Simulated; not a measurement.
**AgCl: field-gradient calculation**

- system: AgCl (I4/mmm, 2 atoms in the cell)
- method: DFT, PBE, PAW with the program's default frozen-core files, scalar-relativistic, no spin polarisation

The structure derives from an entry of the Crystallography Open Database. It belongs to a series of runs on one base structure; here: zz strain of +3 %, PAW files. Figures and captions count atoms from 1; the log counts them from 0 in places.

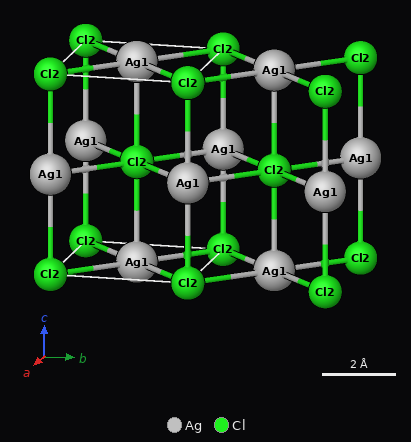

Fig. 1: The structure as given in the input (ball-and-stick view of the cell 2 times as large as that of the calculation, set on its symmetry axes, repeated 1 × 2 × 1, seen slightly off an axis; atoms are numbered from 1 in the order of the input). Near neighbours in the crystal (not all of them lie inside the picture): Ag has 6 Cl at 2.77 to 2.86 Å; Cl has 6 Ag at 2.77 to 2.86 Å.

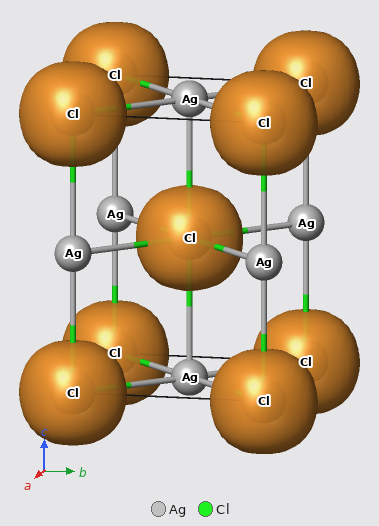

Fig. 2: Isosurface of the ELF at 0.75 (orange), seen slightly off an axis. Only the valence region is drawn (cores and ρ < 0.01 e/Å³ removed). Sticks mark near contacts. The outline is the cell set on symmetry axes. Values along the shortest contacts: Core electrons are frozen (PAW), so the fields are smoothed inside the atomic spheres.

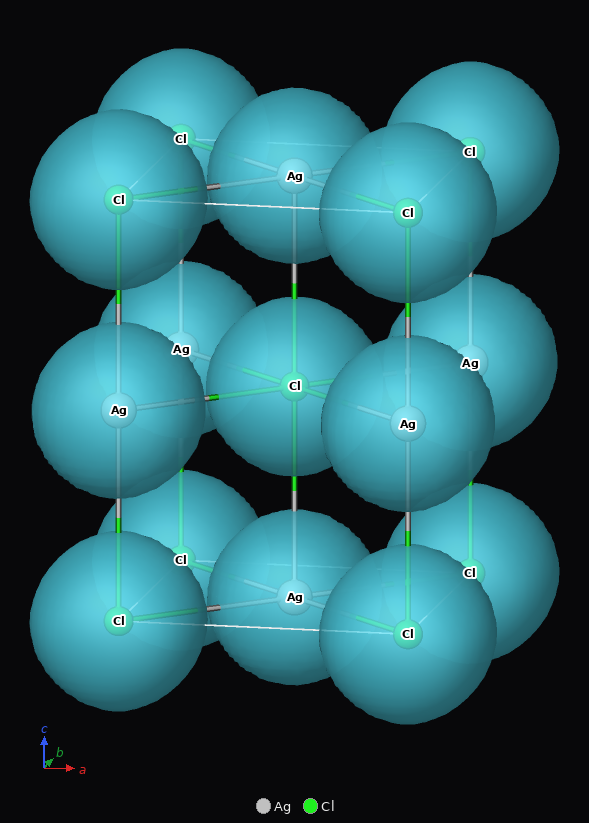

Fig. 3: Isosurface of the valence pseudo-density at 0.3 e/Å³ (cyan), seen slightly off an axis. Sticks mark near contacts. The outline is the cell set on symmetry axes. At this value the density breaks into separate islands; it holds about 85 % of the electrons treated as valence (semicore included). It is pinched off along the Ag–Cl (2.77 Å) and Ag–Cl (2.86 Å) contacts. On the grid the lowest density along these lines, outside the cores, is 0.23 e/Å³ (Ag–Cl, 2.77 Å) and 0.19 e/Å³ (Ag–Cl, 2.86 Å).

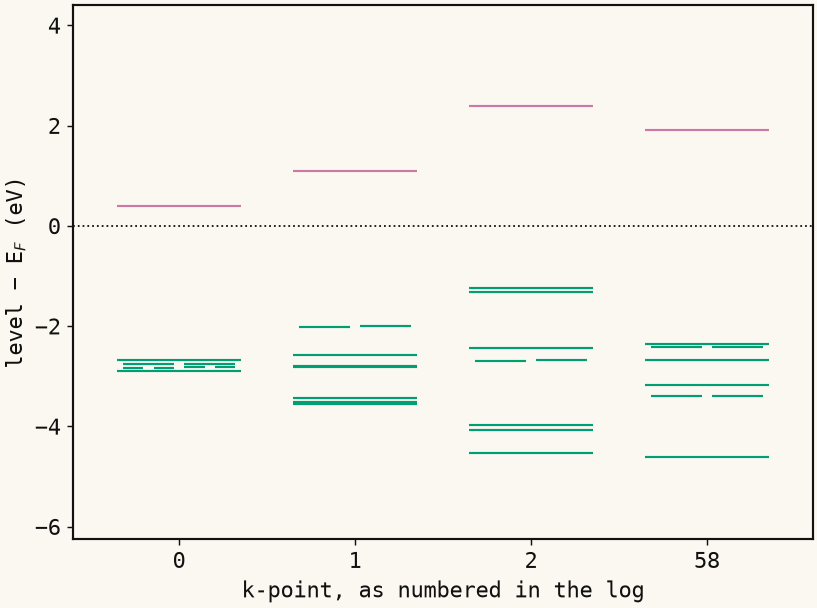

Fig. 4: Kohn–Sham levels near the Fermi level (dotted) at the few k-points that the log prints; levels within 0.02 eV of each other stand side by side. Among these points the highest filled and lowest empty levels are 1.64 eV apart; the gap on the full mesh, 0.84 eV, has an edge at a point that isn't printed.

These pictures come from the run below.

**Input**
```yaml
crystal:
  lattice:
    - [0.0, 2.77315, 2.8563445]
    - [2.77315, 0.0, 2.8563445]
    - [2.77315, 2.77315, 0.0]
  atoms:
    - { symbol: Ag, position: [0.5, 0.5, 0.5] }
    - { symbol: Cl, position: [0.0, 0.0, 0.0] }
kpoints:
  mp_grid: { grid: [8, 8, 8] }
scf:
  occupations: { method: fermi_dirac, width: 0.02 }
hamiltonian:
  xc: pbe
  pseudopotentials: { kind: paw }
output:
  forces: true
  stress: true
  eigenvalues: true
  efg: { contact_densities: true }
  write_density: true
  write_potential: true
  elf: true
  volumetric_format: npy
```

Command:
```bash
dft run input.yaml --threads 1 --pin off --max-ram 3072MiB --backend cpu --events-out ev --progress --plain --runs-dir out
```

**Log**
```
Ag: output.efg is read without spin–orbit coupling, which moves field gradients at and beside such atoms by some per cent and up to a factor of two; PAW files take it under magnetization.noncollinear and magnetization.spin_orbit
Engine: dft, aarch64-unknown-linux-gnu
Pseudopotentials: kind: paw
Pseudopotential: Ag, paw, valence charge 19, recommended cutoff 420 eV (normal), Ag.paw
Pseudopotential: Cl, paw, valence charge 7, recommended cutoff 420 eV (normal), Cl.paw
Functional definition: PBE
  parameter kappa = 0.804
  parameter beta = 0.06672455060314922
  exchange = pbe_x(kappa = kappa, mu = beta*pi^2/3)
  correlation = pbe_c(beta = beta)
Crystal: 2 atoms, lattice volume = 43.933 Å³
Basis set: ecut = 420 eV, 869 PW (Γ), exchange–correlation on 54×54×54 points (8 copies of the dense FFT grid, shifted against one another)
Bands: 17, of which v1, the nominal top of the filled ones, is band 13 counted from 1 (12 counted from 0)
Symmetry: 16 space group operations
Space group: I4/mmm (ITA 139), of the structure as read, at distance tolerance 3.5e-5 Å
k-points: 59 of 512
Non-local potential: Ag, projectors of the file, l = 0: 3, l = 1: 2, l = 2: 2, l = 3: 1
Non-local potential: Cl, projectors of the file, l = 0: 2, l = 1: 2, l = 2: 2
PAW form: soft (Blöchl's): semilocal exchange-correlation on the pseudo side does not see the compensation charge
PAW one-centre angular grid: Ag, 590 points (default); XC on 64 Gauss nodes
PAW one-centre angular grid: Cl, 110 points (default); XC on 64 Gauss nodes
Initial density: superposition of atomic densities (neutral atoms: chi_scale 0, normalization atom), corrected by the library's trained network
Initial wavefunctions: pseudopotential atomic-orbital guess
Functional: x = pbe(κ = 0.804, μ = 0.2195149727645171), c = pbe(β = 0.06672455060314922)
SCF iter   1: F=—  HF=-8670.896226 eV  |F-HF|=—  |Δ(HF+E_count)|=         —  Δρ=4.52e-4  dr2=4.11e-5  ethr=1.77e-3  ⟨swp⟩=5.2  Hψ=4847  notcnv=0
preconditioner: auto → none  [insulator: Δε(μ)=0.833 eV  Ē_g=10.809 eV  σ=0.020 eV  W_gap=1.00  n_scr=14 (ndim 8)  ℏωp=23.8 eV  f_vac=0.035  D(μ)=0.00/eV (n_scr^D=0)  ε∞_Penn≈5.8]
SCF iter   2: F=—  HF=-8670.896999 eV  |F-HF|=—  |Δ(HF+E_count)|=   7.73e-4  Δρ=2.05e-4  dr2=9.96e-6  ethr=1.58e-7  ⟨swp⟩=3.0  Hψ=2712  notcnv=0
SCF iter   3: F=—  HF=-8670.897014 eV  |F-HF|=—  |Δ(HF+E_count)|=   1.46e-5  Δρ=9.10e-5  dr2=1.32e-6  ethr=3.83e-8  ⟨swp⟩=2.0  Hψ=1526  notcnv=0
iter 4 did not close the SCF: its close was put off for the readings that it lacked (scf_convergence_deferred on its scf_iter line)
SCF iter   4: F=-8670.897019 eV  HF=-8670.897019 eV  |F-HF|=2.37e-7  |Δ(HF+E_count)|=   5.21e-6  Δρ=1.50e-5  dr2=3.71e-8  ethr=5.06e-9  ⟨swp⟩=2.0  Hψ=1527  notcnv=0
iter 5 did not close the SCF: its close was put off for the readings that it lacked (scf_convergence_deferred on its scf_iter line)
SCF iter   5: F=-8670.897019 eV  HF=-8670.897019 eV  |F-HF|=3.57e-9  |Δ(HF+E_count)|=   2.55e-7  Δρ=3.28e-6  dr2=3.14e-9  ethr=1.43e-10  ⟨swp⟩=2.0  Hψ=1534  notcnv=0
SCF iter   6: F=-8670.897019 eV  HF=-8670.897019 eV  |F-HF|=1.51e-9  |Δ(HF+E_count)|=   5.89e-9  Δρ=2.34e-6  dr2=1.98e-9  ethr=1.21e-11  ⟨swp⟩=4.9  Hψ=5324  notcnv=0
SCF 1 converged in 6 iterations: F = -8670.897019 eV  dr2 = 1.98e-9
  greatest PAW one-centre occupation: 1.000 electrons in one spin orbital (limit 2), on the Ag atom at site 0 (counted from 0), in its partial waves of l = 0
SCF converged after 6 iterations
Free energy (F): -8670.897019 eV
Harris-Foulkes:  -8670.897019 eV  (|F-HF|=1.51e-9)
Internal energy: -8670.897019 eV  (E = F + TS)
E sigma→0 (E₀):  -8670.897019 eV
Fermi energy:    8.137547 eV
--- Per-component energies (eV) ---
  E_band       = -368.401327
  E_kinetic    = 688.902758
  E_local      = -3256.749674  (includes V_loc(G=0)·N_el)
  E_nonlocal   = 112.652669
  E_hartree    = 1427.293457
  E_xc         = -289.822836
  E_vxc        = -353.943280  (∫ρ·V_xc dr)
  E_paw        = -4564.871385  (= ΣΔE_a)
  E_vpaw       = -413.847879  (= ΣTr[D̂ρ^β])
  E_aug_tail   = 0.000405  (compensation charges beyond the density's cutoff)
  E_ewald      = -2788.302413
  E_smearing   = -0.000000  (= −TS)
  E_closure    = -0.000000  (closes the sum)
  Σ components = -8670.897019   (vs F -8670.897019, Δ=0.00e0)
--- Forces (eV/Å), atoms counted from 1 ---
  atom   1  Ag     0.00000000    -0.00000000     0.00000000
  atom   2  Cl    -0.00000000     0.00000000     0.00000000
  max |Σ_I F_I| component: 9.94e-29 eV/Å
--- Stress (GPa, compression-positive) ---
        0.478230       0.000000       0.000000
        0.000000       0.478230       0.000000
        0.000000       0.000000      -0.036398
  P = ⅓ Tr σ = 0.3067 GPa (3.067 kbar)
--- PAW observables at the nuclei: V_zz in 10²¹ V/m², potentials from the cell's mean, atoms counted from 1 ---
  atom   1  Ag V_zz =    +1.386900   η = 0.0000   by run symmetry: allowed
            electrostatic potential = -7475.168721 V   contact ρ = 948342.045261 e/Å³
  atom   2  Cl V_zz =    -1.461653   η = 0.0000   by run symmetry: allowed
            electrostatic potential = -1777.319124 V   contact ρ = 24097.449868 e/Å³
--- Band table (eV; the first three rows and the last of 59) ---
  k-point 0: bands = ["-82.0018", "-45.5380", "-45.5378", "-45.5378", "-7.3456", "5.2364", "5.3028", "5.3028", "5.3162", "5.3220", "5.3791", "5.3791", "5.4706", "8.5367", "18.2722", "18.3616", "18.3616"]
  k-point 1: bands = ["-82.0018", "-45.5383", "-45.5380", "-45.5379", "-7.2900", "4.5924", "4.6327", "4.7097", "5.3162", "5.3475", "5.5559", "6.1217", "6.1371", "9.2308", "17.0329", "17.9023", "18.1218"]
  k-point 2: bands = ["-82.0018", "-45.5391", "-45.5382", "-45.5380", "-7.1505", "3.6171", "4.0717", "4.1580", "5.4417", "5.4555", "5.6973", "6.8112", "6.8948", "10.5271", "15.3837", "16.6000", "16.9066"]
  k-point 58: bands = ["-82.0017", "-45.5401", "-45.5387", "-45.5387", "-6.9447", "3.5315", "4.7391", "4.7391", "4.9596", "5.4706", "5.7313", "5.7313", "5.7916", "10.0547", "15.7370", "15.9567", "19.1340"]
```

**File rho_z.tsv**
```
# z_ang	rho[e/angstrom^3]
# format = dft-planar-average/11
# lattice	0.000000000	2.773150000	2.856344500
# lattice	2.773150000	0.000000000	2.856344500
# lattice	2.773150000	2.773150000	0.000000000
# sites	2
# site	47	2.773150000	2.773150000	2.856344500
# site	17	0.000000000	0.000000000	0.000000000
0.000000	3.637061e-1
0.145253	3.656598e-1
0.290506	3.668149e-1
0.435758	3.576489e-1
0.581011	3.342434e-1
0.726264	3.047083e-1
0.871517	2.886138e-1
1.016770	3.132737e-1
1.162023	4.037755e-1
1.307275	5.697670e-1
1.452528	7.974502e-1
1.597781	1.048066e0
1.743034	1.265329e0
1.888287	1.392301e0
2.033540	1.392301e0
2.178792	1.265329e0
2.324045	1.048066e0
2.469298	7.974502e-1
2.614551	5.697670e-1
2.759804	4.037755e-1
2.905057	3.132737e-1
3.050309	2.886138e-1
3.195562	3.047083e-1
3.340815	3.342434e-1
3.486068	3.576489e-1
3.631321	3.668149e-1
3.776574	3.656598e-1
```

**File v_z.tsv**
```
# z_ang	v_es[eV]	v_tot[eV]
# format = dft-planar-average/11
# xc	pbe
# density_cutoff_ev	1680
# datasets	Ag=:simpson_from_first_knot:soft	Cl=:simpson_from_first_knot:soft
# lattice	0.000000000	2.773150000	2.856344500
# lattice	2.773150000	0.000000000	2.856344500
# lattice	2.773150000	2.773150000	0.000000000
# sites	2
# site	47	2.773150000	2.773150000	2.856344500
# site	17	0.000000000	0.000000000	0.000000000
0.000000	4.140537e0	-5.892949e0
0.145253	4.312194e0	-5.677382e0
0.290506	4.805108e0	-5.058544e0
0.435758	5.557687e0	-4.125724e0
0.581011	6.478089e0	-3.022205e0
0.726264	7.357845e0	-2.010230e0
0.871517	7.870918e0	-1.454521e0
1.016770	7.817046e0	-1.568432e0
1.162023	7.252217e0	-2.279131e0
1.307275	6.443508e0	-3.286573e0
1.452528	5.601467e0	-4.348265e0
1.597781	4.859701e0	-5.300374e0
1.743034	4.317297e0	-6.010191e0
1.888287	4.032645e0	-6.387772e0
2.033540	4.032645e0	-6.387772e0
2.178792	4.317297e0	-6.010191e0
2.324045	4.859701e0	-5.300374e0
2.469298	5.601467e0	-4.348265e0
2.614551	6.443508e0	-3.286573e0
2.759804	7.252217e0	-2.279131e0
2.905057	7.817046e0	-1.568432e0
3.050309	7.870918e0	-1.454521e0
3.195562	7.357845e0	-2.010230e0
3.340815	6.478089e0	-3.022205e0
3.486068	5.557687e0	-4.125724e0
3.631321	4.805108e0	-5.058544e0
3.776574	4.312194e0	-5.677382e0
```

**Summary**

| quantity | value |
| --- | --- |
| outcome | converged |
| space group (tolerance 0.01 Å) | I4/mmm (139) |
| electrons treated | 26 |
| free energy | −8670.8970 eV |
| Fermi energy | 8.138 eV |
| gap on the k-point mesh | 0.84 eV |
| pressure | 0.31 GPa |
| field gradient V_zz (10²¹ V/m²) | Ag 1.39, Cl −1.46 |
| largest force (length of the vector) | under 0.001 eV/Å |
| hardware | 1 thread of Arm Neoverse V2, 24 GiB of memory available, shared host |
| wall time | 3.8 s |
| peak memory | 0.37 GiB |

**Remarks**

Warnings of the run: the field gradients leave out spin–orbit coupling.
